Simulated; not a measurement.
# What HCl (I4/mmm) distorts into, part 3 of 3

Which phase does HCl (I4/mmm) fall into along its unstable mode, and how much energy does it gain?

DFT PBEsol, scalar-relativistic, plane waves, PAW.

So far. Step 4 (The mode frozen in, largest atomic shift 0.22 Å): The run ends at a pressure of 3.86 GPa, with forces up to 0.016 eV/Å. Step 5 (Energy along the mode, all amplitudes (two of the runs …): The lowest of the steps tried is at 0.22 Å, 76.3 meV/atom below the parent; the bottom of the well need not coincide with a step.

The database entry behind the starting cell is an old determination (1933), so it need not match the best structure at ambient conditions.

### 6. Relaxing from the distorted cell (continued)

Relaxation path (22 of 43):

```csv
step,energy less that of the first step (eV),largest force component (eV/Å),pressure (GPa),volume (Å³)
1,0.0000,0.0161,3.86,87.08
3,-0.3360,0.3167,0.62,95.09
5,-0.4332,0.3770,0.75,100.98
7,-0.4694,0.1199,0.05,100.71
9,-0.4856,0.0647,-0.23,91.85
11,-0.4928,0.1708,-0.35,82.78
13,-0.4966,0.0014,0.00,82.35
15,-0.4965,0.0007,0.00,82.64
17,-0.5399,0.0291,0.29,81.95
19,-0.5700,0.0335,0.22,83.34
21,-0.5943,0.1128,-0.07,81.62
23,-0.6035,0.0357,0.14,79.90
25,-0.6041,0.0053,-0.06,83.19
27,-0.6055,0.0092,-0.07,83.16
29,-0.6078,0.0086,-0.01,82.42
31,-0.6078,0.0006,0.00,82.42
33,-0.6237,0.0079,0.13,83.35
35,-0.6333,0.0495,0.12,84.67
37,-0.6336,0.0007,-0.01,84.94
39,-0.6337,0.0010,0.00,84.78
41,-0.6363,0.0006,0.02,84.94
43*,-0.6366,0.0016,0.01,85.47
```

Relaxation steps marked * repeat the geometry before them on a plane-wave basis chosen anew for their cell, so energy and pressure can jump there. Other such steps can lie between the rows shown.

The run keeps the 8 symmetry operations that it works with, so distortions that break them were not tested.

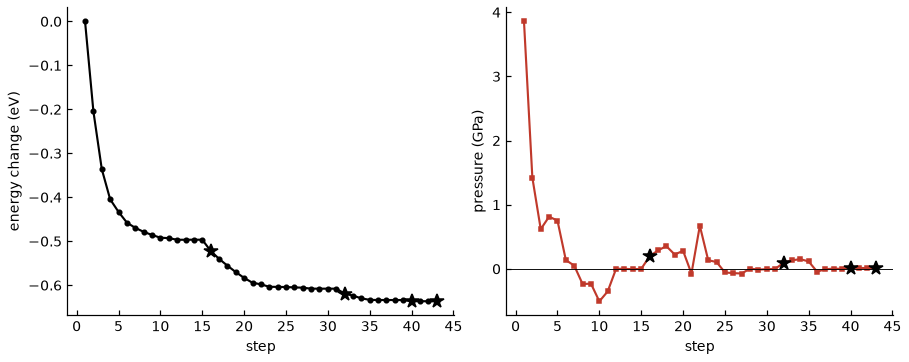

Energy and pressure along the relaxation. Stars mark steps on a basis chosen anew.

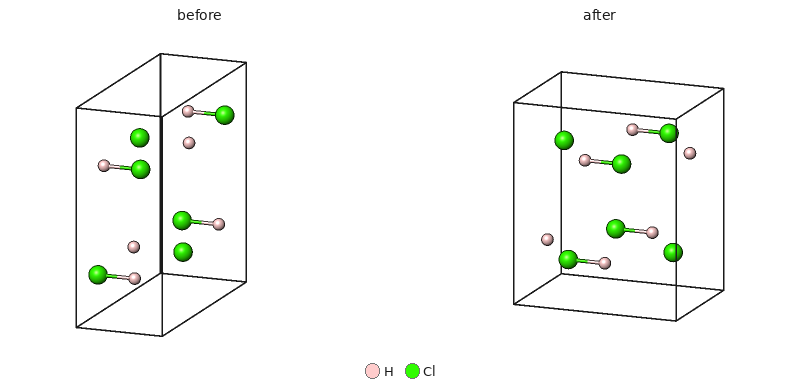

The structure before and after the relaxation, drawn at the same scale. Bonds to atoms that aren't drawn are left out.

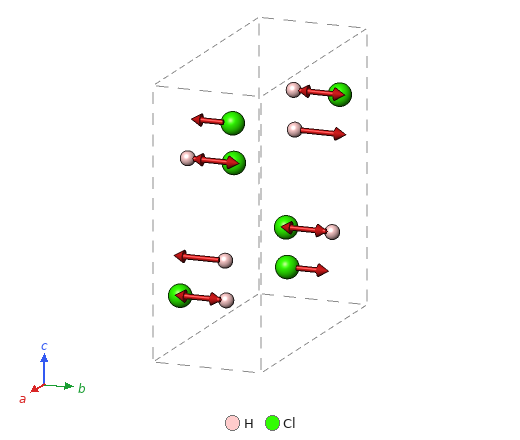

Displacements in the relaxation, exaggerated, measured against the changing cell; the longest in the cell stands for 0.68 Å. Bonds to atoms that aren't drawn are left out. Some periodic images of atoms are drawn too.

```csv
cell as run,before,after,change
a (Å),3.067,5.795,+89.0 %
b (Å),4.068,3.595,-11.6 %
c (Å),7.536,6.929,-8.0 %
γ (°),67.85,36.30,-46.5 %
volume (Å³/atom),21.77,21.37,-1.8 %
```

The atoms that moved most (Å, as changes of fractional coordinates times the final cell):

```csv
atom,dx,dy,dz,length
H2,-0.680,0.000,0.000,0.680
H1,0.680,0.000,0.000,0.680
Cl4,0.486,0.000,0.000,0.486
Cl3,-0.486,0.000,0.000,0.486
```

The relaxed structure:

```cif
data_structure
_symmetry_space_group_name_H-M 'P 1'
_symmetry_Int_Tables_number 1
_cell_length_a 5.7954
_cell_length_b 3.5955
_cell_length_c 6.9290
_cell_angle_alpha 90.000
_cell_angle_beta 90.000
_cell_angle_gamma 36.300
_cell_volume 85.47
loop_
_atom_site_label
_atom_site_type_symbol
_atom_site_fract_x
_atom_site_fract_y
_atom_site_fract_z
_atom_site_occupancy
H1 H 0.18909 0.00000 0.00000 1
H2 H 0.31091 0.00000 0.50000 1
Cl3 Cl 0.41413 0.00000 0.00000 1
Cl4 Cl 0.08587 0.00000 0.50000 1
```

This step gave:

- pressure: 0.009978 GPa
- gap on the k-mesh: 5.279 eV
- volume per atom: 21.37 Å³

The distorted start has space group Cmcm; the relaxation ends in Cmcm.

### 7. The new phase in its own primitive cell

The relaxed structure is symmetrised, reduced to its primitive cell and relaxed tightly, as its phonons need.

File input.yaml:

```yaml
crystal:
  lattice:
    - [2.1285426989, -2.8976860021, 0.0]
    - [2.1285426989, 2.8976860021, 0.0]
    - [0.0, 0.0, 6.9289828388]
  atoms:
    - { symbol: H, position: [0.5609059263, 0.4390940737, 0.75] }
    - { symbol: H, position: [0.4390940737, 0.5609059263, 0.25] }
    - { symbol: Cl, position: [0.3358743557, 0.6641256443, 0.75] }
    - { symbol: Cl, position: [0.6641256443, 0.3358743557, 0.25] }
kpoints:
  mp_grid: { grid: [6, 6, 4] }
hamiltonian:
  xc: pbesol
scf:
  occupations: { method: fixed }
output:
  forces: true
  stress: true
  eigenvalues: true
relax:
  adjacent_minimum: "off"
  f_tol: 0.001
  max_steps: 60
  cell: { stress_tol: 0.01 }
```

The run is started by

```
> dft run input.yaml --threads 4 --pin off --max-ram 7168MiB --backend cpu --events-out ev --progress --plain --runs-dir out
```

Numbers of over 12 decimals in the logs are rounded to 6 here.

The log of the run:

```text
[...]
Crystal: 4 atoms, lattice volume = 85.474 Å³
Basis set: ecut = 420 eV, 1641 PW (Γ), exchange–correlation on 50×50×96 points (8 copies of the dense FFT grid, shifted against one another)
Bands: 12, of which v1, the nominal top of the filled ones, is band 8 counted from 1 (7 counted from 0)
Symmetry: 8 space group operations
[...]
k-points: 39 of 144
[...]
cell:  # Å, volume = 85.7773 Å³
    - [2.127905, -2.899808, -3.3283873759990456e-19]
    - [2.127905, 2.899808, -3.3283873759993094e-19]
    - [-1.0834802149420972e-18, 0, 6.950578]
  atoms:
    - { symbol: H, position: [0.561106, 0.438894, 0.750000] }
    - { symbol: H, position: [0.438894, 0.561106, 0.250000] }
    - { symbol: Cl, position: [0.336237, 0.663763, 0.750000] }
    - { symbol: Cl, position: [0.663763, 0.336237, 0.250000] }
[key lines of the parts left out:]
SCF converged after 6 iterations
Free energy (F): -2154.745912 eV
Fermi energy:    -2.120902 eV
P = ⅓ Tr σ = 0.0011 GPa (0.011 kbar)
```

The job ended after 5.7 s (4 threads of Arm Neoverse V2, shared host; peak memory 0.36 GiB).

Step by step:

```csv
step,energy less that of the first step (eV),largest force component (eV/Å),pressure (GPa),volume (Å³)
1,0.0000,0.0013,0.01,85.47
2,0.0000,0.0002,0.01,85.53
3,0.0000,0.0008,0.00,85.64
4*,0.0000,0.0008,0.00,85.64
5,0.0001,0.0447,0.08,85.65
6,0.0000,0.0001,0.00,85.64
7,0.0000,0.0027,0.01,85.68
8,0.0000,0.0020,0.00,85.74
9,0.0000,0.0004,0.00,85.78
10*,0.0000,0.0004,0.00,85.78
```

Relaxation steps marked * repeat the geometry before them on a plane-wave basis chosen anew for their cell, so energy and pressure can jump there. Relaxation step 5 was tried and not accepted.

Forces are held to the 8 operations that the run works with; a distortion that breaks them can't arise in this run.

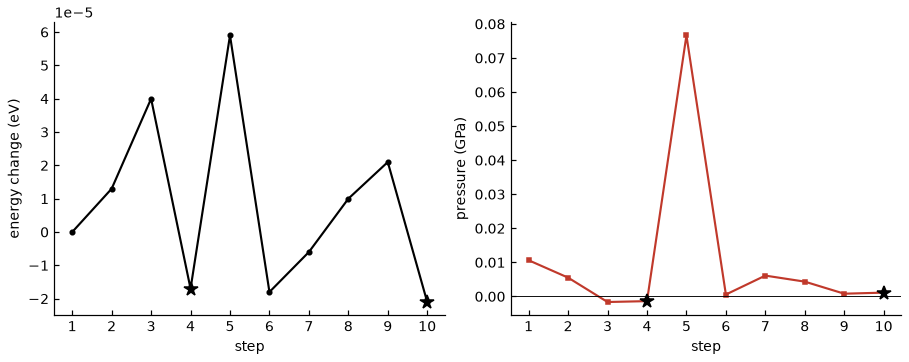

Energy and pressure along the relaxation. Stars mark steps on a basis chosen anew.

```csv
"conventional cell, symmetrised",before,after,change
a (Å),4.257,4.256,-0.0 %
b (Å),5.795,5.800,+0.1 %
c (Å),6.929,6.951,+0.3 %
volume (Å³/atom),21.37,21.44,+0.4 %
```

Final coordinates:

```cif
data_structure
_symmetry_space_group_name_H-M 'P 1'
_symmetry_Int_Tables_number 1
_cell_length_a 3.5968
_cell_length_b 3.5968
_cell_length_c 6.9506
_cell_angle_alpha 90.000
_cell_angle_beta 90.000
_cell_angle_gamma 107.457
_cell_volume 85.78
loop_
_atom_site_label
_atom_site_type_symbol
_atom_site_fract_x
_atom_site_fract_y
_atom_site_fract_z
_atom_site_occupancy
H1 H 0.56111 0.43889 0.75000 1
H2 H 0.43889 0.56111 0.25000 1
Cl3 Cl 0.33624 0.66376 0.75000 1
Cl4 Cl 0.66376 0.33624 0.25000 1
```

A gap read on the k-mesh alone can miss the band edges.

This step gave:

| Quantity | Value |
| --- | --- |
| pressure | 0.001126 GPa |
| volume per atom | 21.44 Å³ |
| direct gap on mesh | 5.279 eV |

The largest force component left is 0.41 meV/Å and the pressure is 0.001 GPa, within the tolerances set. The cell now holds 21.44 Å³/atom.

### 8. The phases reached

The phases reached along the modes that were followed are set side by side.

Energies are those of the first relaxation, on the mesh of the frozen mode; space group, volume and gap are those of the last relaxation. Phases, by row:

```csv
mode frozen in,space group,energy from parent (meV/atom),volume (Å³/atom),gap on mesh (eV),lowest zone-centre optical mode (cm⁻¹),largest shift (Å)
parent,I4/mmm,0,21.77,2.888,–,–
"q = (-0.5, 0, -0.5), 1974i cm⁻¹",Cmcm,-235.5,21.42,5.279,–,1.098
"q = (-0.5, -0.5, 0), 1974i cm⁻¹",Cmcm,-235.5,21.44,5.279,–,1.096
```

### 9. Summary of results

| Quantity | Value |
| --- | --- |
| unstable mode of the parent | q = (-0.5, -0.5, 0), 1974i cm⁻¹ |
| depth at the lowest point sampled | 76.3 meV/atom |
| largest atomic shift at that point | 0.22 Å |
| space group reached (within 0.01 Å) | Cmcm |
| energy gained over the parent (first relaxation, on the mesh of the frozen mode) | 235 meV/atom |
| volume per atom, phase reached | 21.4 Å³ |
| gap on the k-mesh, phase reached | 5.28 eV |

Along this mode the structure falls into Cmcm, 235 meV/atom below the parent. At the parent's cell the well is 76.35 meV/atom deep on the steps tried, with its lowest point at a shift of 0.22 Å. Relaxing atoms and cell changes the gain by +159.15 meV/atom against the lowest step (energies at zero smearing). Most of the total comes from this relaxation. The modes of the phase reached were not computed on this path. Each path keeps the symmetry of its pattern, so a lower phase may lie along a pattern not tried. The q mesh stands for a supercell only 6.1 Å across, so branches between the solved wavevectors are rough. Molecules or layers are held here by dispersion, which a functional without a dispersion term lacks, so the volume and the soft modes are poorly fixed (LDA binds such crystals far too tightly, GGAs too loosely). The relaxed cell left the space group of the starting entry, even within 0.1 Å, so it may not be the phase that the entry, or a measurement on it, describes.

[Logs are printed without paths, hosts, clocks, repeated set-up lines and the standing remarks that a program may print on its own settings, such as how far it seeks lower states.]

[Hosts, paths, dates, database ids (printed as entryN), source tags and the programs' standing remarks are cut or masked in the printed files.]
